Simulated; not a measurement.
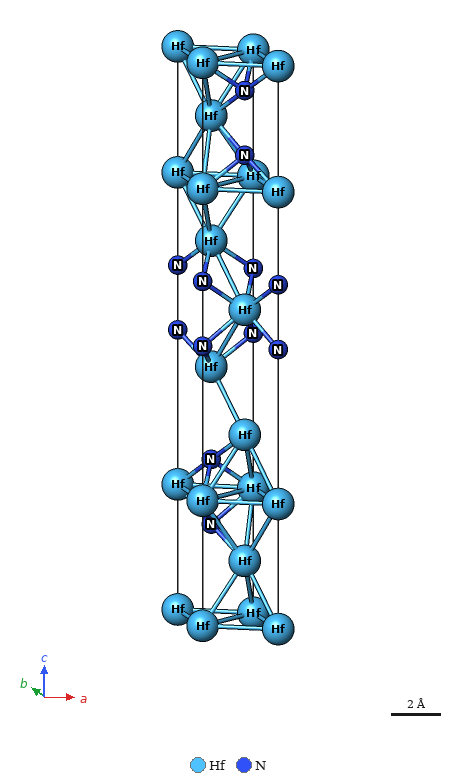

**Figure 1.** The input geometry (ball-and-stick view of the cell 3 times as large as that of the calculation, set on its symmetry axes, seen slightly off an axis).

Hf$_{3}$N$_{2}$: single-point calculation

System: Hf$_{3}$N$_{2}$ (R3m, 5 atoms in the cell).
Method: DFT LDA, scalar-relativistic, plane waves, PAW, no spin polarisation.

The structure derives from a Materials Project entry. It belongs to a series of runs on one base structure; here: functional: LDA. Figures and captions count atoms from 1; the log counts them from 0 in places.

Input file:
```yaml
crystal:
  lattice:
    - [1.594030058, 0.9203136831, 7.9652816906]
    - [-1.594030058, 0.9203136831, 7.9652816906]
    - [0.0, -1.8406273662, 7.9652816906]
  atoms:
    - { symbol: Hf, position: [0.999074, 0.999074, 0.999074] }
    - { symbol: Hf, position: [0.776915, 0.776915, 0.776915] }
    - { symbol: Hf, position: [0.222894, 0.222894, 0.222894] }
    - { symbol: "N", position: [0.387516, 0.387516, 0.387516] }
    - { symbol: "N", position: [0.502501, 0.502501, 0.502501] }
basis:
  ecutwfc: 420
kpoints:
  mp_grid: { grid: [12, 12, 12] }
hamiltonian:
  xc: lda
scf:
  occupations: { method: gaussian, width: 0.1 }
output:
  forces: true
  stress: true
  eigenvalues: true
  write_density: true
  write_potential: true
  elf: true
  volumetric_format: npy
```

Launch command:
```bash
dft run input.yaml --threads 1 --pin off --max-ram 2560MiB --backend cpu --events-out ev --progress --plain --runs-dir out
```

Log:
```
basis.fft_grid_basis auto: the FFT boxes are laid along the combinations [[1, -1, 0], [0, 1, 0], [0, -1, 1]] of the cell's own vectors, 3.188, 8.175 and 3.188 Å long. The dense box has 24×60×24 points. Along the cell's own vectors, as sized, it would have 60×60×60, 6.25 times as many. Of the 6 symmetry operations that the crystal satisfies within crystal.symmetry.tolerance (time reversal apart; of a slab, those that keep its plane) the dense box along the cell's own vectors carries 6, and the one as laid loses 4 of those. basis.fft_grid_basis: typed keeps the cell's own vectors: state it where this run's energies or levels are differenced outside the engine with another run's, or held beside a run that keeps those vectors. Those combinations have planes normal to reciprocal vector 3, as the cell's own vectors have. Each planar average written beside output.write_density, output.write_potential has a row for each plane of the box: 24. The volumetric files lie along those combinations, not along the cell's own vectors: a cube or XSF file states them, and fields.json those of NumPy files.
Engine: dft, aarch64-unknown-linux-gnu
Pseudopotentials: kind: paw
Pseudopotential: Hf, paw, valence charge 26, recommended cutoff 420 eV (normal), Hf.paw
Pseudopotential: N, paw, valence charge 5, recommended cutoff 420 eV (normal), N.paw
Functional definition: SPW92
  exchange = slater_x
  correlation = pw_c
Crystal: 5 atoms, lattice volume = 70.111 Å³
Basis set: ecut = 420 eV, 1383 PW (Γ), FFT grids on a1−a2, a2, −a2+a3
Bands: 53, of which v1, the nominal top of the filled ones, is band 44 counted from 1 (43 counted from 0)
Symmetry: 6 space group operations
Space group: R3m (ITA 160), of the structure as read, at distance tolerance 4.1e-5 Å
k-points: 189 of 1728 (time reversal used)
Non-local potential: Hf, projectors of the file, l = 0: 3, l = 1: 2, l = 2: 2, l = 3: 3
Non-local potential: N, projectors of the file, l = 0: 2, l = 1: 2, l = 2: 1
PAW form: soft (Blöchl's): semilocal exchange-correlation on the pseudo side does not see the compensation charge
PAW frozen core: Hf, regenerated for the run's functional, and the local potential with it (the file was generated under x = pbe(κ = 0.804, μ = 0.2195149727645171), c = pbe(β = 0.06672455060314922))
PAW frozen core: N, regenerated for the run's functional, and the local potential with it (the file was generated under x = pbe(κ = 0.804, μ = 0.2195149727645171), c = pbe(β = 0.06672455060314922))
PAW one-centre angular grid: Hf, 590 points (default); XC on 64 Gauss nodes
PAW one-centre angular grid: N, 110 points (default); XC on 64 Gauss nodes
Initial density: superposition of atomic densities (neutral atoms: chi_scale 0, normalization atom), corrected by the library's trained network
Initial wavefunctions: pseudopotential atomic-orbital guess
Functional: x = slater, c = lda
SCF iter   1: F=—  HF=-47185.893382 eV  |F-HF|=—  |Δ(HF+E_count)|=         —  Δρ=8.95e-3  dr2=1.50e-1  ethr=1.77e-3  ⟨swp⟩=4.5  Hψ=29128  notcnv=0  defer=53
preconditioner: auto → Kerker (q_TF=auto, 2.834 Å⁻¹)  [metal: Δε(μ)=0.012 eV  Ē_g=17.803 eV  σ=0.100 eV  W_gap=0.07  n_scr=30 (ndim 8)  ℏωp=40.2 eV  f_vac=0.000  D(μ)=2.52/eV (n_scr^D=24)]
SCF iter   2: F=—  HF=-47185.879760 eV  |F-HF|=—  |Δ(HF+E_count)|=   1.36e-2  Δρ=4.93e-3  dr2=4.34e-2  ethr=1.71e-4  ⟨swp⟩=1.0  Hψ=11533  notcnv=0  defer=157
SCF iter   3: F=—  HF=-47185.875481 eV  |F-HF|=—  |Δ(HF+E_count)|=   4.28e-3  Δρ=2.08e-3  dr2=7.58e-3  ethr=4.94e-5  ⟨swp⟩=2.0  Hψ=13646  notcnv=0  defer=157
SCF iter   4: F=—  HF=-47185.872549 eV  |F-HF|=—  |Δ(HF+E_count)|=   2.93e-3  Δρ=7.84e-4  dr2=6.27e-4  ethr=8.61e-6  ⟨swp⟩=2.0  Hψ=16384  notcnv=0  defer=157
SCF iter   5: F=—  HF=-47185.872393 eV  |F-HF|=—  |Δ(HF+E_count)|=   1.56e-4  Δρ=3.60e-4  dr2=8.22e-5  ethr=7.12e-7  ⟨swp⟩=2.8  Hψ=17202  notcnv=0  defer=157
SCF iter   6: F=—  HF=-47185.872369 eV  |F-HF|=—  |Δ(HF+E_count)|=   2.40e-5  Δρ=6.39e-5  dr2=3.36e-6  ethr=9.34e-8  ⟨swp⟩=2.0  Hψ=15743  notcnv=0  defer=198
SCF iter   7: F=—  HF=-47185.872367 eV  |F-HF|=—  |Δ(HF+E_count)|=   1.68e-6  Δρ=5.64e-5  dr2=4.13e-6  ethr=3.82e-9  ⟨swp⟩=3.1  Hψ=19549  notcnv=0  defer=228
SCF iter   8: F=—  HF=-47185.872366 eV  |F-HF|=—  |Δ(HF+E_count)|=   1.13e-6  Δρ=2.61e-5  dr2=9.56e-7  ethr=3.82e-9  ⟨swp⟩=2.5  Hψ=17271  notcnv=0  defer=232
SCF iter   9: F=—  HF=-47185.872366 eV  |F-HF|=—  |Δ(HF+E_count)|=   2.40e-7  Δρ=1.18e-5  dr2=1.37e-7  ethr=1.09e-9  ⟨swp⟩=2.0  Hψ=17804  notcnv=0  defer=239
SCF iter  10: F=-47185.872366 eV  HF=-47185.872366 eV  |F-HF|=9.31e-9  |Δ(HF+E_count)|=   4.66e-8  Δρ=2.97e-6  dr2=9.75e-9  ethr=1.00e-12  ⟨swp⟩=5.7  Hψ=111061  notcnv=0
SCF 1 converged in 10 iterations: F = -47185.872366 eV  dr2 = 9.75e-9
  Residual-converged pass: ⟨swp⟩=1.4  Hψ=11338  notcnv=0  max |occ|·‖R‖ = 7.1e-9 eV (tolerance 1.0e-8 eV)  dr2=9.75e-9  dr2_onsite=7.70e-9  max |Δocc| = 7.5e-13
  greatest PAW one-centre occupation: 0.998 electrons in one spin orbital (limit 2), on the Hf atom at site 0 (counted from 0), in its partial waves of l = 3
```

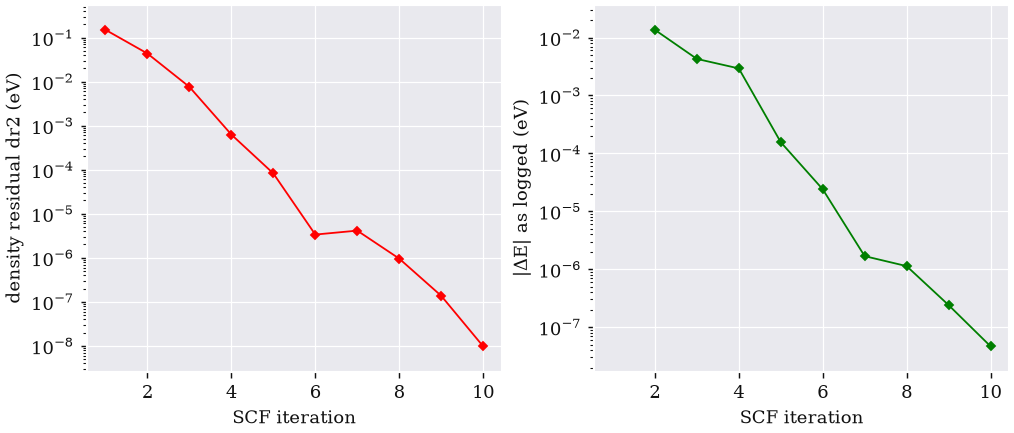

**Figure 2.** Convergence of the self-consistent field: density residual dr2 and size of the energy change against the SCF iteration. The residual falls almost steadily, with no more than small rises.

```
SCF converged after 10 iterations
Free energy (F): -47185.872366 eV
Harris-Foulkes:  -47185.872366 eV  (|F-HF|=9.31e-9)
Internal energy: -47185.857936 eV  (E = F + TS)
E sigma→0 (E₀):  -47185.865151 eV
Entropy (-TS):   -0.014430 eV (-2.886 meV/atom)
Fermi energy:    21.108592 eV
--- Per-component energies (eV) ---
  E_band       = 304.744171
  E_kinetic    = 1532.508954
  E_local      = -14898.639403  (includes V_loc(G=0)·N_el)
  E_nonlocal   = -3604.605326
  E_hartree    = 7011.203209
  E_xc         = -1012.635649
  E_vxc        = -953.301497  (∫ρ·V_xc dr)
  E_paw        = -20292.156868  (= ΣΔE_a)
  E_vpaw       = 4206.372888  (= ΣTr[D̂ρ^β])
  E_aug_tail   = 0.000178  (compensation charges beyond the density's cutoff)
  E_ewald      = -15929.064848
  E_core_change = 7.531816  (= ΣΔE_core)
  E_smearing   = -0.014430  (= −TS)
  E_closure    = 0.000000  (closes the sum)
  Σ components = -47185.872366   (vs F -47185.872366, Δ=0.00e0)
--- Forces (eV/Å), atoms counted from 1 ---
  atom   1  Hf     0.00000000    -0.00000000     0.37282851
  atom   2  Hf    -0.00000000     0.00000000     0.01716050
  atom   3  Hf     0.00000000     0.00000000    -0.44900789
  atom   4  N      0.00000000     0.00000000    -0.00535997
  atom   5  N      0.00000000     0.00000000     0.06441275
  max |Σ_I F_I| component: 3.39e-5 eV/Å
--- Stress (GPa, compression-positive) ---
      -11.178976       0.000000      -0.000000
        0.000000     -11.178976      -0.000000
       -0.000000      -0.000000     -12.182755
  P = ⅓ Tr σ = -11.5136 GPa (-115.136 kbar)
--- Band table (eV; the first three rows and the last of 189) ---
  k-point 0: bands = ["-41.1688", "-40.6768", "-40.6456", "-10.1696", "-9.6519", "-9.6062", "-9.6062", "-9.1752", "-9.1051", "-9.1051", "-9.0563", "-9.0563", "4.9761", "6.3692", "8.8325", "8.8371", "8.8371", "8.8649", "8.8817", "8.8817", "8.9191", "9.3193", "9.3316", "9.3404", "9.3404", "9.3515", "9.3515", "9.3699", "9.3792", "9.3799", "9.3799", "9.4007", "9.4007", "9.4083", "9.4197", "13.3660", "16.1237", "16.6346", "16.6346", "17.1526", "17.1526", "18.0344", "21.3504", "22.1656", "22.1656", "22.2811", "23.0942", "23.0942", "23.4758", "23.5989", "23.5989", "23.8843", "25.0743"]
  k-point 1: bands = ["-41.1660", "-40.6739", "-40.6433", "-10.1576", "-9.6948", "-9.6172", "-9.5982", "-9.1921", "-9.1339", "-9.1166", "-9.1026", "-9.0645", "5.0711", "6.3708", "8.8365", "8.8389", "8.8398", "8.8684", "8.8795", "8.8809", "8.9144", "9.3231", "9.3345", "9.3401", "9.3425", "9.3521", "9.3535", "9.3709", "9.3773", "9.3790", "9.3830", "9.3991", "9.3999", "9.4044", "9.4155", "13.5438", "16.1459", "16.2510", "16.6889", "17.0367", "17.0981", "18.2857", "21.2955", "21.6663", "22.0142", "22.3367", "22.7830", "22.8992", "23.6539", "24.0036", "24.0983", "24.2273", "25.0211"]
  k-point 2: bands = ["-41.1584", "-40.6659", "-40.6369", "-10.1246", "-9.8235", "-9.6471", "-9.5644", "-9.2862", "-9.2243", "-9.1639", "-9.1475", "-9.0871", "5.3247", "6.3694", "8.8439", "8.8464", "8.8473", "8.8756", "8.8782", "8.8787", "8.9021", "9.3316", "9.3408", "9.3435", "9.3481", "9.3543", "9.3587", "9.3673", "9.3766", "9.3800", "9.3894", "9.3910", "9.3965", "9.3992", "9.4063", "14.0070", "15.5479", "16.1902", "16.8090", "16.8102", "16.9581", "18.5617", "20.5213", "21.2592", "22.0904", "22.4963", "22.7251", "23.0647", "23.4453", "24.5533", "24.8369", "24.9030", "25.0366"]
  k-point 188: bands = ["-41.1687", "-40.6774", "-40.6451", "-10.2180", "-9.6063", "-9.6063", "-9.4859", "-9.2945", "-9.1039", "-9.1039", "-9.0574", "-9.0574", "5.0506", "6.2680", "8.8348", "8.8370", "8.8370", "8.8621", "8.8816", "8.8816", "8.9191", "9.3204", "9.3362", "9.3397", "9.3397", "9.3429", "9.3530", "9.3530", "9.3779", "9.3779", "9.4002", "9.4019", "9.4019", "9.4083", "9.4197", "13.6478", "15.4463", "16.6091", "16.6091", "17.1818", "17.1818", "19.3232", "20.0845", "22.0508", "22.0508", "22.5255", "23.2820", "23.4057", "23.4308", "23.4308", "23.7327", "23.7327", "24.6269"]
```

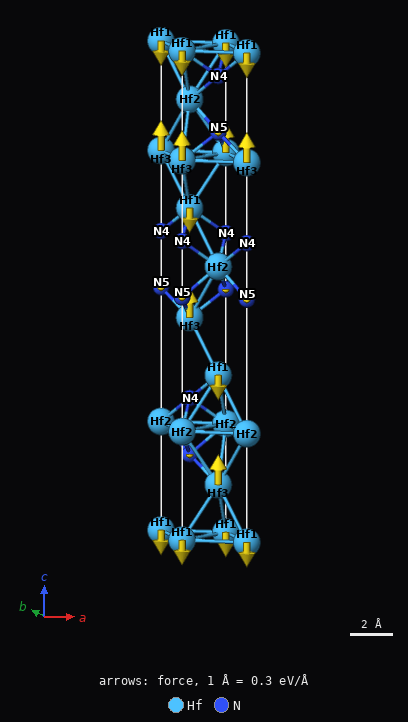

**Figure 3.** Forces on the atoms as yellow arrows (ball-and-stick view of the cell 3 times as large as that of the calculation, set on its symmetry axes, seen slightly off an axis; atoms are numbered from 1 in the order of the input); the smallest are left out. The largest act on Hf3 (0.45 eV/Å); Hf1 (0.37 eV/Å). The geometry is not a stationary point of this energy.

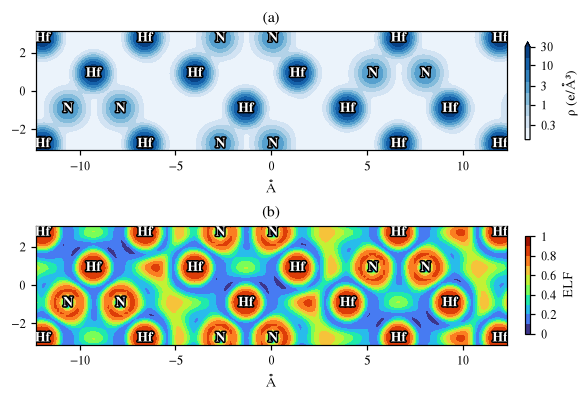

**Figure 4.** (a) valence electron density; (b) electron localisation function on the (110) plane of the conventional cell. Atoms in the plane: Hf and N. Hf–N (2.24 Å): ρ at the midpoint is about 0.55 e/Å³; the ELF peaks at about 0.80 in the valence shell of N, 0.6 Å from its nucleus, and drops to about 0.15 between the two atoms (a polar contact without a shared pair, in a metal). Hf–Hf (3.20 Å): ρ at the midpoint is about 0.19 e/Å³; the ELF is about 0.35 at the midpoint; no shared electron pair. Hf–N (2.32 Å): the density is about 0.46 e/Å³ at the midpoint; the ELF is about 0.15 at the midpoint; a polar contact without a shared pair, in a metal. Hf–Hf (3.23 Å): ρ at the midpoint is about 0.17 e/Å³; the ELF is about 0.15 at the midpoint (no localised pair between them). Away from the nuclei the density in this plane falls to 0.13 e/Å³ at its lowest.The strong features right at Hf lie inside the PAW spheres (semicore, d or f shells) and say nothing about bonding. In a PAW calculation such maps are meaningful between the atoms, not at the nuclei.

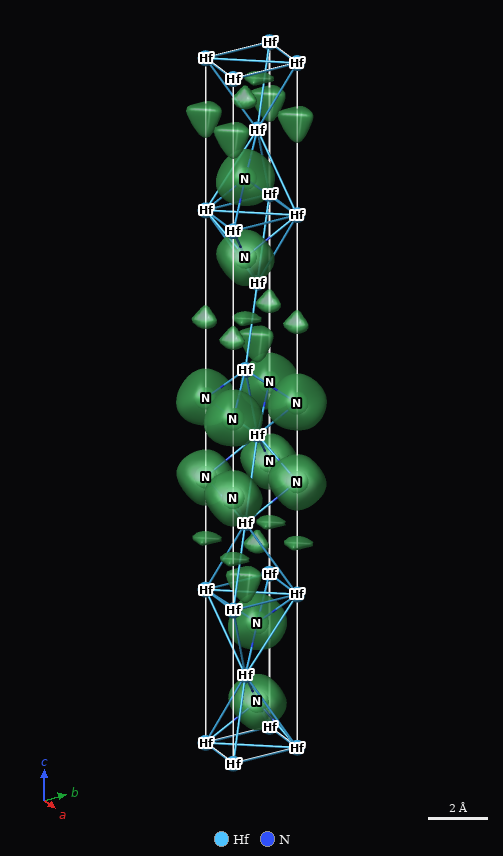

**Figure 5.** Isosurface of the ELF at 0.6 (green), seen slightly off an axis. Core shells and regions of very low density are left out. Sticks mark near contacts. The outline is the cell set on symmetry axes. Along the contacts the grid gives the following. Hf–N (2.24 Å): the ELF peaks at about 0.80 in the valence shell of N, 0.6 Å from its nucleus, and drops to about 0.15 between the two atoms (no shared pair; the contact is polar). Hf–Hf (3.19 Å): the ELF is about 0.20 at the midpoint (no localised pair between them).

Key numbers:

```tsv
quantity	value
outcome	converged
space group (tolerance 0.01 Å)	R3m (160)
electrons treated	88
free energy	−47185.8724 eV
Fermi energy	21.109 eV
gap on the k-point mesh	none (metallic)
pressure	−11.51 GPa
largest force (length of the vector)	0.449 eV/Å
hardware	1 thread of Arm Neoverse V1, 24 GiB of memory available, shared host
wall time	2.2 min
peak memory	0.67 GiB
```

Spin–orbit coupling is left out, which matters for Hf. The cell is under a tension of 11.5 GPa at this level, so it is not at its equilibrium volume.
